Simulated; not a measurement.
# The substitutional impurity Tl_Ca in CaO (Fm-3m) at charge +1

One charge state (+1) of a substitutional impurity in CaO (Fm-3m), run in a cell of 54 host atoms with 1 Ca taken out and 1 Tl put in.

Calculated with an electronic-structure code; plane-wave PAW DFT, r2SCAN; relaxation and single points of a defect supercell at fixed charge in a uniform background.

## (1) The structure

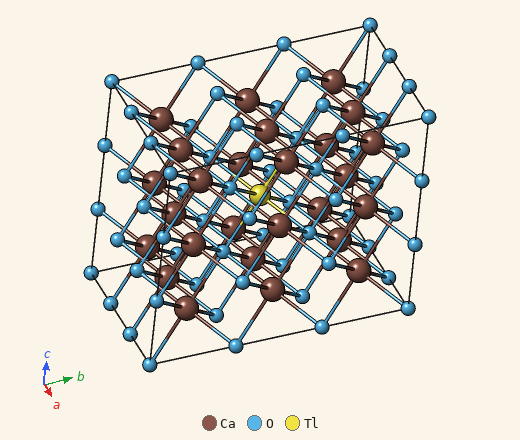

The starting structure, seen slightly off an axis (calcium brown, oxygen blue, thallium yellow). Bonds to atoms that aren't drawn are left out. Some periodic images of atoms are drawn too.

The cell holds 54 atoms: 26 Ca, 27 O and 1 Tl. Its edges and angles: a = 10.173 Å, b = 10.173 Å, c = 10.173 Å, α = 60.0°, β = 60.0°, γ = 60.0°. It derives from CaO (space group Fm-3m). Nearest the centre at fractional (0.667, 0.667, 0.333): Tl51 at 0.00 Å, O28 at 2.40 Å, O44 at 2.40 Å, O32 at 2.40 Å, O34 at 2.40 Å, O46 at 2.40 Å, O50 at 2.40 Å, Ca21 at 3.39 Å. The cell carries charge +1.

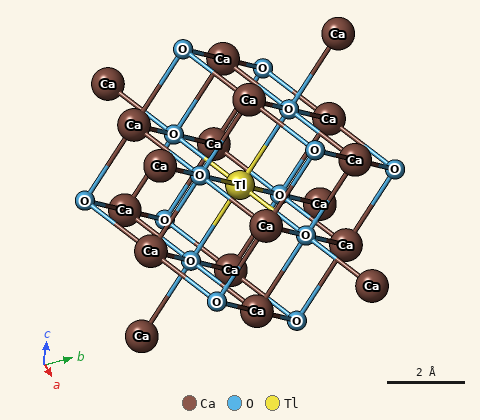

The atoms within 5 Å of the centre.

As a file:

```xyz
54
Lattice="0.0000 7.1931 7.1931 7.1931 0.0000 7.1931 7.1931 7.1931 0.0000" Properties=species:S:1:pos:R:3 pbc="T T T"
Ca    0.0000    0.0000    0.0000
O     2.3977    2.3977    2.3977
Ca    2.3977    2.3977    0.0000
O     4.7954    4.7954    2.3977
Ca    4.7954    4.7954    0.0000
O     7.1931    7.1931    2.3977
Ca    2.3977    0.0000    2.3977
O     4.7954    2.3977    4.7954
Ca    4.7954    2.3977    2.3977
O     7.1931    4.7954    4.7954
Ca    7.1931    4.7954    2.3977
O     9.5908    7.1931    4.7954
Ca    4.7954    0.0000    4.7954
O     7.1931    2.3977    7.1931
Ca    7.1931    2.3977    4.7954
O     9.5908    4.7954    7.1931
Ca    9.5908    4.7954    4.7954
O    11.9885    7.1931    7.1931
Ca    0.0000    2.3977    2.3977
O     2.3977    4.7954    4.7954
Ca    2.3977    4.7954    2.3977
O     4.7954    7.1931    4.7954
Ca    4.7954    7.1931    2.3977
O     7.1931    9.5908    4.7954
Ca    2.3977    2.3977    4.7954
O     4.7954    4.7954    7.1931
Ca    4.7954    4.7954    4.7954
O     7.1931    7.1931    7.1931
Ca    7.1931    7.1931    4.7954
O     9.5908    9.5908    7.1931
Ca    4.7954    2.3977    7.1931
O     7.1931    4.7954    9.5908
Ca    7.1931    4.7954    7.1931
O     9.5908    7.1931    9.5908
Ca    9.5908    7.1931    7.1931
O    11.9885    9.5908    9.5908
Ca    0.0000    4.7954    4.7954
O     2.3977    7.1931    7.1931
Ca    2.3977    7.1931    4.7954
O     4.7954    9.5908    7.1931
Ca    4.7954    9.5908    4.7954
O     7.1931   11.9885    7.1931
Ca    2.3977    4.7954    7.1931
O     4.7954    7.1931    9.5908
Ca    4.7954    7.1931    7.1931
O     7.1931    9.5908    9.5908
Ca    7.1931    9.5908    7.1931
O     9.5908   11.9885    9.5908
Ca    4.7954    4.7954    9.5908
O     7.1931    7.1931   11.9885
Tl    7.1931    7.1931    9.5908
O     9.5908    9.5908   11.9885
Ca    9.5908    9.5908    9.5908
O    11.9885   11.9885   11.9885
```

Screening for the image-charge correction: ε∞ = 3.85, ε0 = 16.67, computed on the host (DFPT, PBEsol, on the r2SCAN cell), and a cell off the functional's own equilibrium shifts the ionic part.

The cell's shortest repeat is 10.2 Å.

## (2) Geometry, r2SCAN

Each atom starts 0.05 Å or so off its site in a random direction: a symmetric start keeps its symmetry, and would miss off-centre moves and Jahn–Teller distortions. Forces are taken at one point at (¼, ¼, ¼). The cell holds 1 electron fewer than the neutral one, with a uniform background that keeps it neutral on the whole.

File qp1.relax/input.yaml:

```yaml
crystal:
  lattice:
    - [0.0, 2.39769239, 2.39769239]
    - [2.39769239, 0.0, 2.39769239]
    - [2.39769239, 2.39769239, 0.0]
  atoms:
    - { symbol: Ca, position: [0.0, 0.0, 0.0] }
    - { symbol: O, position: [0.5, 0.5, 0.5] }
  supercell: [3, 3, 3]
  defects: [{ substitution: { at: 50, symbol: Tl } }]
total_charge: 1
basis:
  ecutwfc: 500
  xc_grid: 2
hamiltonian:
  xc: r2scan
  pseudopotentials: { kind: paw, paw: { folder: soft_1 } }
kpoints:
  mp_grid: { grid: [1, 1, 1], shift: [0.25, 0.25, 0.25] }
scf:
  occupations: { method: fixed }
  max_iter: 100
output:
  forces: true
  charged_corrections: { epsilon: 3.85, static_epsilon: 16.67 }
relax:
  f_tol: 0.02
  max_steps: 80
  random_displacement: { amplitude: 0.05, seed: 5002 }
checkpoint:
  write: "../qp1.relax.run"
  compress: false
  write_wavefunctions: true
  write_every: 100000
```

The run is started by

```
$ dft run input.yaml --threads 4 --pin off --max-ram 15073MiB --backend cpu --events-out ev --progress --plain --runs-dir out
```

Numbers of over 12 decimals in the logs are rounded to 6 here.

Output:

```text
[... repeated set-up lines and file paths are left out, and long positions are rounded to six places ...]
Engine: dft, aarch64-unknown-linux-gnu
Pseudopotentials: kind: paw
Pseudopotential: Ca, paw, valence charge 10, recommended cutoff 500 eV (meta_gga), soft_1/Ca.paw
Pseudopotential: O, paw, valence charge 6, recommended cutoff 500 eV (meta_gga), soft_1/O.paw
Pseudopotential: Tl, paw, valence charge 13, recommended cutoff 500 eV (meta_gga), soft_1/Tl.paw
Functional definition: r2SCAN
  parameter k0 = 0.174
  parameter k1 = 0.065
  parameter a1 = 4.9479
  exchange = r2scan_x(k0 = k0, k1 = k1, a1 = a1)
  correlation = r2scan_c
Crystal: 54 atoms, lattice volume = 744.345 Å³
Basis set: ecut = 500 eV, 18883 PW (Γ), exchange–correlation on 150×150×150 points (8 copies of the dense FFT grid, shifted against one another)
Bands: 271, of which v1, the nominal top of the filled ones, is band 217 counted from 1 (216 counted from 0)
Symmetry: 1 space group operations
k-points: 1
Non-local potential: Ca, projectors of the file, l = 0: 3, l = 1: 2, l = 2: 2
Non-local potential: O, projectors of the file, l = 0: 2, l = 1: 2, l = 2: 1
Non-local potential: Tl, projectors of the file, l = 0: 2, l = 1: 2, l = 2: 2, l = 3: 1
PAW form: soft (Blöchl's): semilocal exchange-correlation on the pseudo side does not see the compensation charge
PAW frozen core: Ca, regenerated for the run's functional (the file was generated under x = pbe(κ = 0.804, μ = 0.219515), c = pbe(β = 0.066725))
PAW frozen core: O, regenerated for the run's functional (the file was generated under x = pbe(κ = 0.804, μ = 0.219515), c = pbe(β = 0.066725))
PAW frozen core: Tl, regenerated for the run's functional (the file was generated under x = pbe(κ = 0.804, μ = 0.219515), c = pbe(β = 0.066725))
PAW one-centre angular grid: Ca, 302 points (default); XC on 160 Gauss nodes
PAW one-centre angular grid: O, 302 points (default); XC on 160 Gauss nodes
PAW one-centre angular grid: Tl, 590 points (default); XC on 160 Gauss nodes
Initial density: superposition of atomic densities (chi_scale 0.1, normalization cell, long waves kept (reshape's long-wave potential 0.11 eV rms))
Initial wavefunctions: pseudopotential atomic-orbital guess
Functional: x = r2scan, c = r2scan; τ floored in thin density (d = 2e-4 eV/Å³)
SCF iter   1: F=—  HF=-74288.836919 eV  |F-HF|=—  |Δ(HF+E_count)|=         —  Δρ=8.58e-2  dr2=5.36e1  dr2_τ=1.22e0  ethr=3.10e-3  ⟨swp⟩=11.0  Hψ=1151  notcnv=0  defer=52
preconditioner: auto → Resta (q_TF=auto, 2.494 Å⁻¹)  ε∞=3.2  [insulator: Δε(μ)=2.764 eV  Ē_g=18.096 eV  n_scr=180 (ndim 8)  ℏωp=26.6 eV  f_vac=0.000  ε∞_Penn≈3.2]
SCF iter   2: F=—  HF=-74282.220054 eV  |F-HF|=—  |Δ(HF+E_count)|=    6.62e0  Δρ=3.59e-2  dr2=1.13e1  dr2_τ=1.42e0  ethr=3.10e-3  ⟨swp⟩=4.0  Hψ=524  notcnv=0  defer=50
SCF iter   3: F=—  HF=-74281.712522 eV  |F-HF|=—  |Δ(HF+E_count)|=   5.08e-1  Δρ=1.80e-2  dr2=2.40e0  dr2_τ=2.02e-1  ethr=2.61e-3  ⟨swp⟩=2.0  Hψ=408  notcnv=0  defer=49
SCF iter   4: F=—  HF=-74282.416093 eV  |F-HF|=—  |Δ(HF+E_count)|=   7.04e-1  Δρ=8.05e-3  dr2=6.28e-1  dr2_τ=1.84e-2  ethr=5.54e-4  ⟨swp⟩=2.0  Hψ=294  notcnv=0  defer=51
SCF iter   5: F=—  HF=-74282.434477 eV  |F-HF|=—  |Δ(HF+E_count)|=   1.84e-2  Δρ=2.29e-3  dr2=4.35e-2  dr2_τ=2.28e-3  ethr=1.45e-4  ⟨swp⟩=5.0  Hψ=447  notcnv=0  defer=52
SCF iter   6: F=—  HF=-74282.431991 eV  |F-HF|=—  |Δ(HF+E_count)|=   2.49e-3  Δρ=7.72e-4  dr2=4.49e-3  dr2_τ=4.02e-4  ethr=1.00e-5  ⟨swp⟩=6.0  Hψ=512  notcnv=0  defer=52
SCF iter   7: F=—  HF=-74282.433131 eV  |F-HF|=—  |Δ(HF+E_count)|=   1.14e-3  Δρ=2.01e-4  dr2=2.31e-4  dr2_τ=2.91e-5  ethr=1.03e-6  ⟨swp⟩=2.0  Hψ=338  notcnv=0  defer=52
SCF iter   8: F=—  HF=-74282.433232 eV  |F-HF|=—  |Δ(HF+E_count)|=   1.01e-4  Δρ=1.14e-4  dr2=7.27e-5  dr2_τ=1.02e-5  ethr=5.32e-8  ⟨swp⟩=2.0  Hψ=336  notcnv=0  defer=52
SCF iter   9: F=-74282.433224 eV  HF=-74282.433225 eV  |F-HF|=1.50e-6  |Δ(HF+E_count)|=   6.24e-6  Δρ=2.98e-5  dr2=4.88e-6  dr2_τ=7.59e-7  ethr=2.30e-9  ⟨swp⟩=3.0  Hψ=832  notcnv=0
SCF 1 converged in 9 iterations: F = -74282.433224 eV  dr2 = 4.88e-6
  greatest PAW one-centre occupation: 0.995 electrons in one spin orbital (limit 2), on the Ca atom at site 20 (counted from 0), in its partial waves of l = 0
relax step   1: F+E_penalty+E_count = -74282.43322381 eV  Δ(F+E_penalty+E_count) = +0.000e0 eV  max|allowed force component| = 8.589e-1 eV/Å  Δτ_max = 0.0000 Å  (9 SCF iters, dr2 threshold 1.00e-5 eV, accepted)
[... the SCF cycles and remarks between the steps are left out from here to the last step ...]
relax step   2: F+E_penalty+E_count = -74281.95504736 eV  Δ(F+E_penalty+E_count) = +4.782e-1 eV  max|allowed force component| = 1.116e0 eV/Å  Δτ_max = 0.1613 Å  (7 SCF iters, dr2 threshold 4.61e-5 eV, rejected (line search))
relax step   3: F+E_penalty+E_count = -74283.04804846 eV  Δ(F+E_penalty+E_count) = -6.148e-1 eV  max|allowed force component| = 2.810e-2 eV/Å  Δτ_max = 0.0758 Å  (9 SCF iters, accepted)
relax step   4: F+E_penalty+E_count = -74283.04825062 eV  Δ(F+E_penalty+E_count) = -2.022e-4 eV  max|allowed force component| = 2.874e-2 eV/Å  Δτ_max = 0.0082 Å  (7 SCF iters, accepted)
SCF iter   1: F=—  HF=-74283.047157 eV  |F-HF|=—  |Δ(HF+E_count)|=         —  Δρ=3.65e-4  dr2=4.41e-4  dr2_τ=9.99e-3  ethr=1.25e-6  ⟨swp⟩=6.0  Hψ=699  notcnv=0  defer=51
SCF iter   2: F=—  HF=-74283.047239 eV  |F-HF|=—  |Δ(HF+E_count)|=   8.26e-5  Δρ=1.64e-4  dr2=9.38e-5  dr2_τ=1.42e-5  ethr=1.02e-7  ⟨swp⟩=2.0  Hψ=504  notcnv=0  defer=51
SCF iter   3: F=—  HF=-74283.048695 eV  |F-HF|=—  |Δ(HF+E_count)|=   1.46e-3  Δρ=5.29e-5  dr2=1.37e-5  dr2_τ=2.30e-6  ethr=2.16e-8  ⟨swp⟩=2.0  Hψ=403  notcnv=0  defer=47
SCF iter   4: F=—  HF=-74283.048699 eV  |F-HF|=—  |Δ(HF+E_count)|=   4.27e-6  Δρ=2.03e-5  dr2=2.13e-6  dr2_τ=3.64e-7  ethr=3.17e-9  ⟨swp⟩=2.0  Hψ=337  notcnv=0  defer=47
SCF iter   5: F=—  HF=-74283.048700 eV  |F-HF|=—  |Δ(HF+E_count)|=   1.04e-6  Δρ=5.45e-6  dr2=1.50e-7  dr2_τ=2.81e-8  ethr=4.90e-10  ⟨swp⟩=2.0  Hψ=337  notcnv=0  defer=47
SCF iter   6: F=-74283.048700 eV  HF=-74283.048700 eV  |F-HF|=3.47e-8  |Δ(HF+E_count)|=   1.08e-7  Δρ=3.31e-6  dr2=6.34e-8  dr2_τ=7.90e-9  ethr=2.30e-11  ⟨swp⟩=4.0  Hψ=789  notcnv=0
SCF 5 converged in 6 iterations: F = -74283.048700 eV  dr2 = 6.34e-8
relax step   5: F+E_penalty+E_count = -74283.04870030 eV  Δ(F+E_penalty+E_count) = -4.497e-4 eV  max|allowed force component| = 8.234e-3 eV/Å  Δτ_max = 0.0064 Å  (6 SCF iters, accepted)
NSCF: frozen V_eff on 1 k-points
the band table was solved once a step of the walk had ended and its energy, with any forces and stress, was formed, with the checks that follow a solve (1250 applications of the Hamiltonian). They found nothing against the state; [...]
iter 1 solved again at ethr=1.46e-11 eV; its pass at ethr=3.10e-3 eV (dr2=6.32e-8 eV) is discarded
SCF iter   1: F=—  HF=-74283.048700 eV  |F-HF|=—  |Δ(HF+E_count)|=         —  Δρ=3.31e-6  dr2=6.33e-8  dr2_τ=7.90e-9  ethr=1.46e-11  ⟨swp⟩=1.0  Hψ=753  notcnv=0
SCF iter   2: F=-74283.048700 eV  HF=-74283.048700 eV  |F-HF|=3.16e-9  |Δ(HF+E_count)|=  4.66e-10  Δρ=1.55e-6  dr2=1.30e-8  dr2_τ=3.25e-9  ethr=1.46e-11  ⟨swp⟩=4.0  Hψ=631  notcnv=0
SCF 6 converged in 2 iterations: F = -74283.048700 eV  dr2 = 1.30e-8
NSCF: frozen V_eff on 1 k-points
the band table was solved once a step of the walk had ended and its energy, with any forces and stress, was formed, with the checks that follow a solve (880 applications of the Hamiltonian). They found nothing against the state; [...]
SCF converged after 2 iterations
Free energy (F): -74283.048700 eV
Harris-Foulkes:  -74283.048700 eV  (|F-HF|=3.16e-9)
Internal energy: -74283.048700 eV  (E = F + TS)
E sigma→0 (E₀):  -74283.048700 eV
Fermi energy:    7.496968 eV
--- Per-component energies (eV) ---
  E_band       = -2884.473202
  E_kinetic    = 11518.422216
  E_local      = -24037.097627  (includes V_loc(G=0)·N_el)
  E_nonlocal   = 4043.066414
  E_hartree    = 8014.929602
  E_xc         = -5434.005371
  E_vxc        = -7626.083477  (∫ρ·V_xc dr)
  E_paw        = -37316.924132  (= ΣΔE_a)
  E_vpaw       = -3282.453635  (= ΣTr[D̂ρ^β])
  E_aug_tail   = 0.007178  (compensation charges beyond the density's cutoff)
  E_vtau       = 469.806332  (kinetic-family band-sum trace: ∫τ·v_τ [+ j·A + Jᵃ·Aᵃ] dr)
  E_ewald      = -31065.886819
  E_core_change = -5.560161  (= ΣΔE_core)
  E_smearing   = -0.000000  (= −TS)
  E_closure    = -0.000000  (closes the sum)
  E_deformation_potential = 19.351494  (in the stress; not in F)
  Σ components = -74283.048700   (vs F -74283.048700, Δ=0.00e0)
--- Forces (eV/Å), atoms counted from 1 ---
  atom   1  Ca     0.00099617    -0.00147164     0.00042976
  atom   2  O      0.00085927    -0.00006988    -0.00007366
  [... 25 atoms left out ...]
  atom  28  O      0.00207574    -0.00432251     0.00028981
  [... 3 atoms left out ...]
  atom  32  O     -0.00802545     0.00023850    -0.00341892
  atom  33  Ca    -0.00060508    -0.00176781    -0.00076462
  atom  34  O      0.00010246     0.00732288    -0.00195610
  atom  35  Ca     0.00119336     0.00013627    -0.00102385
  [... 8 atoms left out ...]
  atom  44  O     -0.00005536    -0.00867391     0.00235184
  atom  45  Ca     0.00061195    -0.00114248     0.00020618
  atom  46  O      0.00796911    -0.00078800     0.00362179
  [... 3 atoms left out ...]
  atom  50  O     -0.00207487     0.00300415    -0.00053924
  atom  51  Tl     0.00068022    -0.00012139    -0.00032646
  [... 3 atoms left out ...]
  max |Σ_I F_I| component: 2.32e-2 eV/Å
--- Charged-cell corrections in eV (Makov–Payne, q = +1.000 e, ε = 16.670) ---
  F (periodic)     = -74283.048700  (uncorrected; the corrections below are reported, never added to it)
  E_corr1          = +0.137647  (monopole, q²α_M/2εL)
  F Makov-Payne    = -74282.911053  (F + E_corr1; no measured alignment; for a localised charge, not one spread in a band: unchecked)
  no potential alignment in this run, which stands beside a crystal: run the host's input off dft write-host-input, and read the two finished runs by dft place-levels (neither reads a slab, a wire or a sheet, whose cell leaves a vacuum)
--- Band table (eV) ---
  k-point 0: bands = ["-31.4569", "-31.4187", "-31.4122", "-31.4120", [... 263 left out ...] "15.8822", "16.0524", "16.0524", "16.0536"]
--- Relaxed structure (5 steps of the walk, 4 accepted, 0 SCFs on fresh bases) ---
  F+E_penalty+E_count = -74283.04870030 eV   max|allowed force component| = 8.234e-3 eV/Å
  atoms:
    - { symbol: Ca, position: [0.000605, 0.000956, -0.001051] }
    - { symbol: O, position: [0.166523, 0.166884, 0.166254] }
    [... 25 atoms left out ...]
    - { symbol: O, position: [0.502343, 0.502589, 0.497163] }
    [... 3 atoms left out ...]
    - { symbol: O, position: [0.502250, 0.830815, 0.169134] }
    - { symbol: Ca, position: [0.331474, 0.666774, 0.333209] }
    - { symbol: O, position: [0.502544, 0.831106, 0.497352] }
    - { symbol: Ca, position: [0.331514, 0.666845, 0.668200] }
    [... 8 atoms left out ...]
    - { symbol: O, position: [0.830401, 0.502548, 0.169182] }
    - { symbol: Ca, position: [0.666409, 0.331800, 0.333206] }
    - { symbol: O, position: [0.830704, 0.502836, 0.497420] }
    [... 3 atoms left out ...]
    - { symbol: O, position: [0.830603, 0.831078, 0.169372] }
    - { symbol: Tl, position: [0.666485, 0.666824, 0.333264] }
    [... 3 atoms left out ...]
```

The job ended after 97 s (4 threads of Arm Neoverse V1, shared host; peak memory 1.9 GiB).

Relaxation path:

```tsv
step	energy less that of the first step (eV)	largest force component (eV/Å)
1	0.0000	0.8589
2	0.4782	1.1158
3	-0.6148	0.0281
4	-0.6150	0.0287
5	-0.6155	0.0082
```

Relaxation step 2 was tried and not accepted.

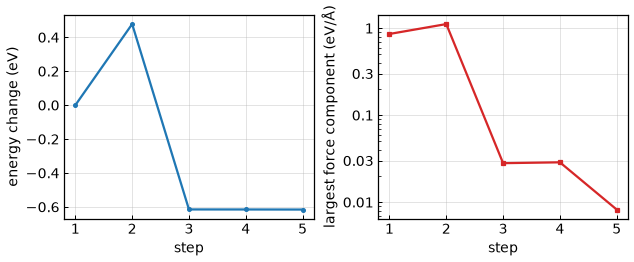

Energy and largest force along the relaxation.

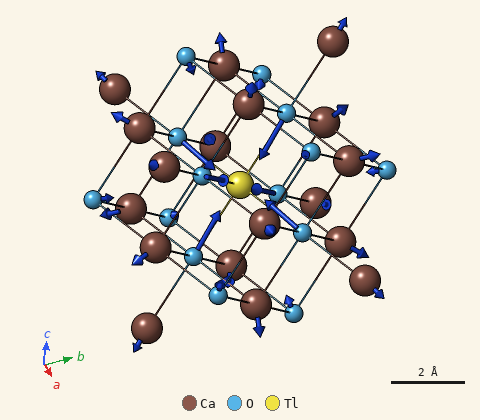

Displacements in the relaxation from the typed sites near the centre, exaggerated, the mean shift taken out; the longest in the cell stands for 0.04 Å.

The atoms that moved most (Å, from the sites as typed, ahead of the random displacement, the mean shift of all atoms taken out):

```tsv
atom	dx	dy	dz	length
O34	-0.036	0.001	0.003	0.036
O32	-0.001	0.036	-0.002	0.036
O28	-0.003	-0.002	0.036	0.036
O44	0.036	-0.001	-0.003	0.036
O50	0.003	0.002	-0.036	0.036
O46	0.001	-0.036	0.002	0.036
Ca45	-0.013	-0.001	-0.013	0.018
Ca39	0.013	0.001	0.013	0.018
```

The largest force component ends at 0.0082 eV/Å, within the tolerance of 0.02 eV/Å. The energy fell by 0.62 eV, counted from the randomly displaced start.

Neighbours of Tl51 at the end:

```tsv
atom	distance (Å)
O44	2.362
O32	2.362
O34	2.362
O50	2.362
O46	2.362
O28	2.362
Ca13	3.407
Ca35	3.407
Ca47	3.408
Ca37	3.408
Ca9	3.408
Ca21	3.408
Ca53	3.408
Ca49	3.408
Ca15	3.408
Ca33	3.408
```

[end of part 1 of 2]

[Logs are printed without paths, hosts, clocks, repeated set-up lines and the standing remarks that a program may print on its own settings, such as how far it seeks lower states.]

[Hosts, paths, dates, database ids (printed as entryN), source tags and the programs' standing remarks are cut or masked in the printed files.]

[A defect's name tells the site on which it was built; relaxed atoms can leave that site.]

[For some hosts the program warned that the k-mesh of the response run may be too coarse for force constants and the static dielectric constant; such warnings are not shown here.]
